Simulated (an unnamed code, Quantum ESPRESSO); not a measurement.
## KCl (Pm-3m): third-order response

Which lines does KCl (Pm-3m) show in Raman and infrared spectra?

Program: Quantum ESPRESSO 8.0 development, patched. Level of theory: DFT LDA, scalar-relativistic, plane waves, PseudoDojo norm-conserving pseudopotentials. Results are calculated unless marked as measured.

### Step 1. The structure

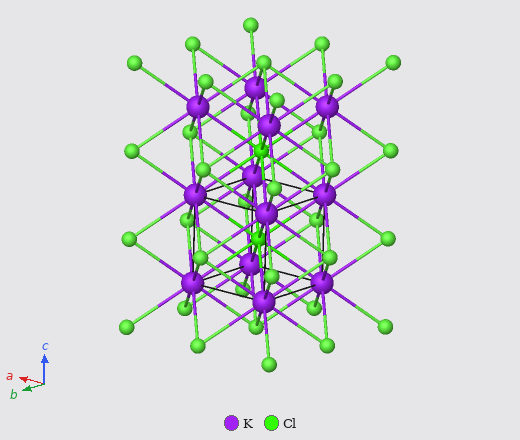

Start, viewed from a free direction; potassium purple, chlorine green. 1×1×2 cells are drawn. Some periodic images of atoms are drawn too.

### Step 2. A probe with smearing

A cheap run with smearing and empty bands tells whether the crystal has a gap, which decides between fixed occupations and smearing later on.

Contents of probe.in:

```
&control
   calculation = 'scf'
   prefix = 'x'
   outdir = './tmp'
   pseudo_dir = './pseudo'
   tprnfor = .true.
   tstress = .true.
   verbosity = 'high'
/
&system
   ibrav = 0
   nat = 2
   ntyp = 2
   ecutwfc = 72.0
   occupations = 'smearing'
   smearing = 'gaussian'
   degauss = 0.01
/
&electrons
   conv_thr = 1.0d-07
   mixing_beta = 0.7
   electron_maxstep = 100
/
ATOMIC_SPECIES
 K      39.0983  K.upf
 Cl     35.4500  Cl.upf
CELL_PARAMETERS angstrom
     3.839196000    0.000000000    0.000000000
     0.000000000    3.839196000    0.000000000
     0.000000000    0.000000000    3.839196000
ATOMIC_POSITIONS crystal
 K      0.000000000   0.000000000   0.000000000
 Cl     0.500000000   0.500000000   0.500000000
K_POINTS automatic
 6 6 6 0 0 0
```

Run with:

```sh
> OMP_NUM_THREADS=1 mpirun -n 2 pw.x -nk 2 -in probe.in > probe.out
```

The program printed:

```text
[banners, grids, parts of the stress and lines that vanish by symmetry left out]
Program PWSCF v.8.0dev
     Message from routine setup:
     using ibrav=0 with symmetry is DISCOURAGED, use correct ibrav instead
[...]
kinetic-energy cutoff     =      72.0000  Ry
     charge density cutoff     =     288.0000  Ry
     scf convergence threshold =      1.0E-07
[...]
Exchange-correlation= SLA-PW-NOGX-NOGC
                           (   1   4   0   0   0   0   0)
[...]
48 Sym. Ops., with inversion, found
[...]
(     0          1          0      )
                  (     0          0          1      )
[...]
(  0.0000000  1.0000000  0.0000000 )
                  (  0.0000000  0.0000000  1.0000000 )
[...]
(     0         -1          0      )
                  (     0          0          1      )
[...]
(     0          0          1      )
                  (     1          0          0      )
[...]
( -1.0000000  0.0000000  0.0000000 )
                  (  0.0000000  1.0000000  0.0000000 )
[...]
number of k points=    20  Gaussian smearing, width (Ry)=  0.0100
[...]
c_bands:  1 eigenvalues not converged
[...]
End of self-consistent calculation
[...]
the Fermi energy is     3.4863 ev
!    total energy              =     -92.92149975 Ry
[...]
convergence has been achieved in   6 iterations
[...]
atom    1 type  1   force =     0.00000000    0.00000000    0.00000000
     atom    2 type  2   force =     0.00000000    0.00000000    0.00000000
[...]
Total force =     0.000000     Total SCF correction =     0.000000
[...]
total   stress  (Ry/bohr**3)                   (kbar)     P=      -31.68
[...]
XML data file, charge density, pseudopotentials, collected wavefunctions

   JOB DONE.
```

Wall time 5.4 s (2 MPI ranks of Intel Xeon Platinum 8375C at 2.90GHz (Ice Lake), shared host).

Read from the output:

| Quantity | Value |
| --- | --- |
| volume per atom | 28.29 Å³ |
| pressure | -3.168 GPa |
| gap on the k-mesh | 4.364 eV |

A gap of 4.4 eV opens on this mesh, so the crystal is taken as an insulator; the start stands at -3.2 GPa.

### Step 3. Relaxation

The relaxation runs at a cutoff a fifth above that of the response, since stress converges more slowly with the basis than frequencies do. Forces and stress are brought to rest with tight thresholds.

Contents of relax.in:

```
&control
   calculation = 'vc-relax'
   prefix = 'x'
   outdir = './tmp'
   pseudo_dir = './pseudo'
   tprnfor = .true.
   tstress = .true.
   forc_conv_thr = 2.0d-05
   etot_conv_thr = 1.0d-07
   nstep = 40
/
&system
   ibrav = 0
   nat = 2
   ntyp = 2
   ecutwfc = 86
   occupations = 'fixed'
   nbnd = 10
/
&electrons
   conv_thr = 1.0d-11
   mixing_beta = 0.7
   electron_maxstep = 100
/
&ions
/
&cell
   press_conv_thr = 0.2
/
ATOMIC_SPECIES
 K      39.0983  K.upf
 Cl     35.4500  Cl.upf
CELL_PARAMETERS angstrom
     3.839196000    0.000000000    0.000000000
     0.000000000    3.839196000    0.000000000
     0.000000000    0.000000000    3.839196000
ATOMIC_POSITIONS crystal
 K      0.000000000   0.000000000   0.000000000
 Cl     0.500000000   0.500000000   0.500000000
K_POINTS automatic
 6 6 6 0 0 0
```

Run with:

```sh
> OMP_NUM_THREADS=1 mpirun -n 2 pw.x -nk 2 -in relax.in > relax.out
```

The program printed:

```text
[banners, grids, parts of the stress and lines that vanish by symmetry left out]
[banner, memory and clock lines left out]
Program PWSCF v.8.0dev

[...]
kinetic-energy cutoff     =      86.0000  Ry
     charge density cutoff     =     344.0000  Ry
     scf convergence threshold =      1.0E-11
[...]
energy convergence thresh.=      1.0E-07
     force convergence thresh. =      2.0E-05
     press convergence thresh. =      2.0E-01
     Exchange-correlation= SLA-PW-NOGX-NOGC
                           (   1   4   0   0   0   0   0)
[...]
48 Sym. Ops., with inversion, found
[...]
number of k points=    20
[...]
c_bands:  1 eigenvalues not converged
[...]
End of self-consistent calculation
[...]
highest occupied, lowest unoccupied level (ev):     1.9265    6.2906
!    total energy              =     -92.92151460 Ry
[...]
convergence has been achieved in   9 iterations
[...]
atom    1 type  1   force =     0.00000000    0.00000000    0.00000000
     atom    2 type  2   force =     0.00000000    0.00000000    0.00000000
     Total force =     0.000000     Total SCF correction =     0.000000
[...]
total   stress  (Ry/bohr**3)                   (kbar)     P=      -31.63
[...]
number of bfgs steps    =   0
[...]
CELL_PARAMETERS (angstrom)
[...]
ATOMIC_POSITIONS (crystal)
K                0.0000000000        0.0000000000        0.0000000000
Cl               0.5000000000        0.5000000000        0.5000000000
[...]
New effective cutoffs (rho, wfc):  347.24   86.89
[...]
End of self-consistent calculation
[...]
highest occupied, lowest unoccupied level (ev):     2.0557    6.4855
!    total energy              =     -92.92279156 Ry
[...]
convergence has been achieved in   7 iterations
[...]
atom    1 type  1   force =     0.00000000    0.00000000    0.00000000
     atom    2 type  2   force =     0.00000000    0.00000000    0.00000000
     Total force =     0.000000     Total SCF correction =     0.000000
[...]
total   stress  (Ry/bohr**3)                   (kbar)     P=      -29.67
[...]
number of bfgs steps    =   1
[...]
WARNING: bfgs curvature condition failed, Theta= 0.862
[...]
CELL_PARAMETERS (angstrom)
[...]
ATOMIC_POSITIONS (crystal)
K                0.0000000000        0.0000000000        0.0000000000
Cl               0.5000000000        0.5000000000        0.5000000000
[...]
New effective cutoffs (rho, wfc):  352.94   88.32
[...]
End of self-consistent calculation
[...]
highest occupied, lowest unoccupied level (ev):     2.2559    6.7887
!    total energy              =     -92.92451905 Ry
[...]
convergence has been achieved in   8 iterations
[...]
atom    1 type  1   force =     0.00000000    0.00000000    0.00000000
     atom    2 type  2   force =     0.00000000    0.00000000    0.00000000
     Total force =     0.000000     Total SCF correction =     0.000000
[...]
total   stress  (Ry/bohr**3)                   (kbar)     P=      -26.30
[...]
number of bfgs steps    =   2
[...]
CELL_PARAMETERS (angstrom)
[...]
ATOMIC_POSITIONS (crystal)
[...]
New effective cutoffs (rho, wfc):  361.75   90.53
[...]
End of self-consistent calculation
[...]
Total force =     0.000000     Total SCF correction =     0.000000
[...]
total   stress  (Ry/bohr**3)                   (kbar)     P=       -7.99
[...]
number of bfgs steps    =   4
[...]
CELL_PARAMETERS (angstrom)
[...]
ATOMIC_POSITIONS (crystal)
[...]
New effective cutoffs (rho, wfc):  384.56   96.23
[...]
c_bands: 1 eigenvalues not converged on the other pools
[...]
highest occupied, lowest unoccupied level (ev):     3.4195    8.5751
!    total energy              =     -92.92879807 Ry
[...]
convergence has been achieved in   7 iterations
[...]
atom    1 type  1   force =     0.00000000    0.00000000    0.00000000
     atom    2 type  2   force =     0.00000000    0.00000000    0.00000000
     Total force =     0.000000     Total SCF correction =     0.000000
[...]
total   stress  (Ry/bohr**3)                   (kbar)     P=        1.67
[...]
number of bfgs steps    =   5
[...]
CELL_PARAMETERS (angstrom)
[...]
ATOMIC_POSITIONS (crystal)
[...]
New effective cutoffs (rho, wfc):  383.02   95.85
[...]
highest occupied, lowest unoccupied level (ev):     3.3608    8.4840
!    total energy              =     -92.92880842 Ry
[...]
convergence has been achieved in   7 iterations
[...]
atom    1 type  1   force =     0.00000000    0.00000000    0.00000000
     atom    2 type  2   force =     0.00000000    0.00000000    0.00000000
     Total force =     0.000000     Total SCF correction =     0.000000
[...]
total   stress  (Ry/bohr**3)                   (kbar)     P=       -0.10
[...]
number of bfgs steps    =   6
[...]
CELL_PARAMETERS (angstrom)
[...]
ATOMIC_POSITIONS (crystal)
[...]
New effective cutoffs (rho, wfc):  383.11   95.87
[...]
End of self-consistent calculation
[...]
highest occupied, lowest unoccupied level (ev):     3.3641    8.4891
!    total energy              =     -92.92880846 Ry
[...]
convergence has been achieved in   5 iterations
[...]
atom    1 type  1   force =     0.00000000    0.00000000    0.00000000
     atom    2 type  2   force =     0.00000000    0.00000000    0.00000000
     Total force =     0.000000     Total SCF correction =     0.000000
[...]
total   stress  (Ry/bohr**3)                   (kbar)     P=       -0.00
[...]
bfgs converged in   8 scf cycles and   7 bfgs steps
[...]
End of BFGS Geometry Optimization
     Final enthalpy           =     -92.9288084567 Ry
     File ./tmp/x.bfgs deleted, as requested
[...]
CELL_PARAMETERS (angstrom)
[...]
ATOMIC_POSITIONS (crystal)
K                0.0000000000        0.0000000000        0.0000000000
Cl               0.5000000000        0.5000000000        0.5000000000
[...]
Final scf calculation at the relaxed structure.
[...]
kinetic-energy cutoff     =      86.0000  Ry
     charge density cutoff     =     344.0000  Ry
     scf convergence threshold =      1.0E-13
[...]
press convergence thresh. =      2.0E-01
     Exchange-correlation= SLA-PW-NOGX-NOGC
                           (   1   4   0   0   0   0   0)
[...]
48 Sym. Ops., with inversion, found
[...]
number of k points=    20
[...]
c_bands:  1 eigenvalues not converged
     c_bands:  1 eigenvalues not converged
[...]
End of self-consistent calculation
[...]
highest occupied, lowest unoccupied level (ev):     3.3641    8.4891
!    total energy              =     -92.92880242 Ry
[...]
convergence has been achieved in  11 iterations
[...]
atom    1 type  1   force =     0.00000000    0.00000000    0.00000000
     atom    2 type  2   force =     0.00000000    0.00000000    0.00000000
     Total force =     0.000000     Total SCF correction =     0.000000
[...]
total   stress  (Ry/bohr**3)                   (kbar)     P=       -0.02
[...]
XML data file, charge density, pseudopotentials, collected wavefunctions
```

The job ended after 55 s (2 MPI ranks).

Step by step:

| step | energy less that of the first step (eV) | largest force (eV/Å) | pressure (GPa) | volume (Å³) |
| --- | --- | --- | --- | --- |
| 1 | 0.0000 | 0.0000 | -3.16 | 56.59 |
| 2 | -0.0174 | 0.0000 | -2.97 | 55.68 |
| 3 | -0.0409 | 0.0000 | -2.63 | 54.34 |
| 4 | -0.0697 | 0.0000 | -2.02 | 52.36 |
| 5 | -0.0955 | 0.0000 | -0.80 | 49.49 |
| 6 | -0.0991 | 0.0000 | 0.17 | 47.77 |
| 7 | -0.0992 | 0.0000 | -0.01 | 48.06 |
| 8 | -0.0992 | 0.0000 | 0.00 | 48.05 |
| 9 | -0.0992 | 0.0000 | 0.00 | 48.05 |

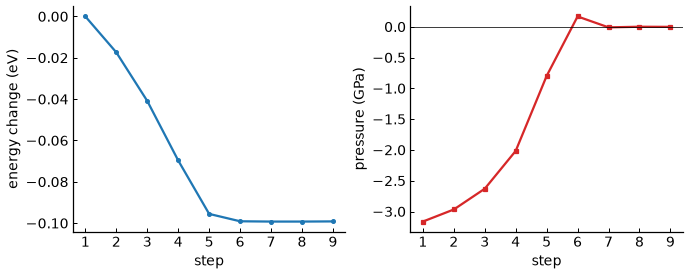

Energy and pressure along the relaxation.

| conventional cell, symmetrised | before | after | change |
| --- | --- | --- | --- |
| a (Å) | 3.839 | 3.635 | -5.3 % |
| b (Å) | 3.839 | 3.635 | -5.3 % |
| c (Å) | 3.839 | 3.635 | -5.3 % |
| volume (Å³/atom) | 28.29 | 24.02 | -15.1 % |

Final coordinates:

```
K Cl
1.0
     3.63542    0.00000    0.00000
     0.00000    3.63542    0.00000
     0.00000    0.00000    3.63542
K Cl
1 1
Direct
  0.00000 0.00000 0.00000
  0.50000 0.50000 0.50000
```

The last row of the table of steps is pw.x's closing run on a basis chosen anew for the final cell, so its energy can jump.

Read from the output:

```
volume per atom   : 24.02 Å³
pressure          : -0.002 GPa
gap on the k-mesh : 5.125 eV
```

The volume changes by -15.1 % from the cell with which this run began.

### Step 4. Self-consistent run for the response

The response is built on this ground state, so it is converged far tighter than an energy would need. With a gap, occupations are fixed, which also allows the response to an electric field.

Contents of scf.in:

```
&control
   calculation = 'scf'
   prefix = 'x'
   outdir = './tmp'
   pseudo_dir = './pseudo'
   tprnfor = .true.
   tstress = .true.
/
&system
   ibrav = 0
   nat = 2
   ntyp = 2
   ecutwfc = 72.0
   occupations = 'fixed'
   nbnd = 10
/
&electrons
   conv_thr = 1.0d-12
   mixing_beta = 0.7
   electron_maxstep = 100
/
ATOMIC_SPECIES
 K      39.0983  K.upf
 Cl     35.4500  Cl.upf
CELL_PARAMETERS angstrom
     3.635420774    0.000000000    0.000000000
     0.000000000    3.635420774    0.000000000
     0.000000000    0.000000000    3.635420774
ATOMIC_POSITIONS crystal
 K      0.000000000   0.000000000   0.000000000
 Cl     0.500000000   0.500000000   0.500000000
K_POINTS automatic
 6 6 6 0 0 0
```

Run with:

```sh
> OMP_NUM_THREADS=1 mpirun -n 2 pw.x -nk 2 -in scf.in > scf.out
```

The program printed:

```text
[banners, grids, parts of the stress and lines that vanish by symmetry left out]
[banner, memory and clock lines left out]
Program PWSCF v.8.0dev

[...]
kinetic-energy cutoff     =      72.0000  Ry
     charge density cutoff     =     288.0000  Ry
     scf convergence threshold =      1.0E-12
[...]
Exchange-correlation= SLA-PW-NOGX-NOGC
                           (   1   4   0   0   0   0   0)
[...]
48 Sym. Ops., with inversion, found
[...]
number of k points=    20
[...]
c_bands:  1 eigenvalues not converged
[...]
End of self-consistent calculation
[...]
highest occupied, lowest unoccupied level (ev):     3.3641    8.4891
!    total energy              =     -92.92878763 Ry
[...]
convergence has been achieved in  10 iterations
[...]
atom    1 type  1   force =     0.00000000    0.00000000    0.00000000
     atom    2 type  2   force =     0.00000000    0.00000000    0.00000000
     Total force =     0.000000     Total SCF correction =     0.000000
[...]
total   stress  (Ry/bohr**3)                   (kbar)     P=       -0.06
[...]
XML data file, charge density, pseudopotentials, collected wavefunctions
```

Elapsed: 6.2 s, on 2 MPI ranks.

Read from the output:

```yaml
pressure: -0.006000 GPa
```

The cell stands at -0.0060 GPa, close enough for phonons.

(Part 1 of 3 ends here.)

[Host names and launcher messages were left out of these logs when they were recorded.]

[Logs are printed without paths, hosts, clocks, repeated set-up lines and the standing remarks that a program may print on its own settings, such as how far it seeks lower states.]

[Hosts, paths, dates, database ids (printed as entryN), source tags and the programs' standing remarks are cut or masked in the printed files.]
